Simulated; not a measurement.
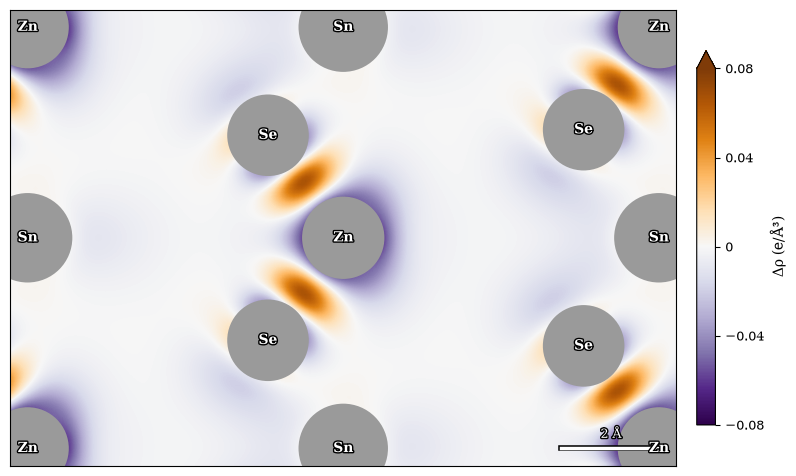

*ZnAg2SnSe4. Density of the crystal less the densities of its Zn sublattice and of the rest (Ag, Sn and Se), each computed alone with the atoms in place (the rest with spin, the Zn sublattice without): a map on the (11̄0) plane of the conventional cell, with grey discs over the atomic cores. Cores are masked to 0.8 Å (Zn), 0.9 Å (Ag), 0.9 Å (Sn) and 0.8 Å (Se).*

Space group I-42m. The cell comes from a database of computed structures, not from a measurement.

The calculation used DFT PBE, scalar-relativistic, plane waves, PAW.

Core electrons are frozen (PAW), so the fields are smoothed inside the atomic spheres.

```cif
data_structure
_symmetry_space_group_name_H-M 'P 1'
_symmetry_Int_Tables_number 1
_cell_length_a 5.9165
_cell_length_b 5.9165
_cell_length_c 12.5395
_cell_angle_alpha 90.000
_cell_angle_beta 90.000
_cell_angle_gamma 90.000
_cell_volume 438.94
loop_
_atom_site_label
_atom_site_type_symbol
_atom_site_fract_x
_atom_site_fract_y
_atom_site_fract_z
_atom_site_occupancy
Zn1 Zn 0.00000 0.00000 0.00000 1
Zn2 Zn 0.50000 0.50000 0.50000 1
Ag1 Ag 0.50000 0.00000 0.25000 1
Ag2 Ag 0.00000 0.50000 0.75000 1
Ag3 Ag 0.00000 0.50000 0.25000 1
Ag4 Ag 0.50000 0.00000 0.75000 1
Sn1 Sn 0.50000 0.50000 0.00000 1
Sn2 Sn 0.00000 0.00000 0.50000 1
Se1 Se 0.74340 0.74340 0.38081 1
Se2 Se 0.24340 0.24340 0.88082 1
Se3 Se 0.25660 0.25660 0.38081 1
Se4 Se 0.75660 0.75660 0.88082 1
Se5 Se 0.75660 0.24340 0.11918 1
Se6 Se 0.25660 0.74340 0.61918 1
Se7 Se 0.24340 0.75660 0.11918 1
Se8 Se 0.74340 0.25660 0.61918 1
```

Which way does charge flow, and where does it go?

Over the whole cell, outside the masked cores, the largest gain, 0.07 e/Å³, lies 1.2 Å from a selenium nucleus and 1.3 Å from a zinc one, and the largest loss lies at the edge of the masked core of Zn.
- About 0.7 e is rearranged for each Zn atom.
- By Bader's partition Zn carries +0.74 e, so it gives electrons to the rest.

What is E(crystal) − E(Zn sublattice) − E(rest) for each Zn atom?

E(crystal) − E(Zn sublattice) − E(rest) is −3.5 eV for each Zn atom (negative: bound). The references are the frozen sublattices, not the elements, so this isn't a formation energy. A moment in a sublattice run without spin would make it less negative.

Run times: 72 s (whole crystal), 2.3 min (the rest) and 3 s (sublattice Zn), on 2 threads of Arm Neoverse V1 (shared host).
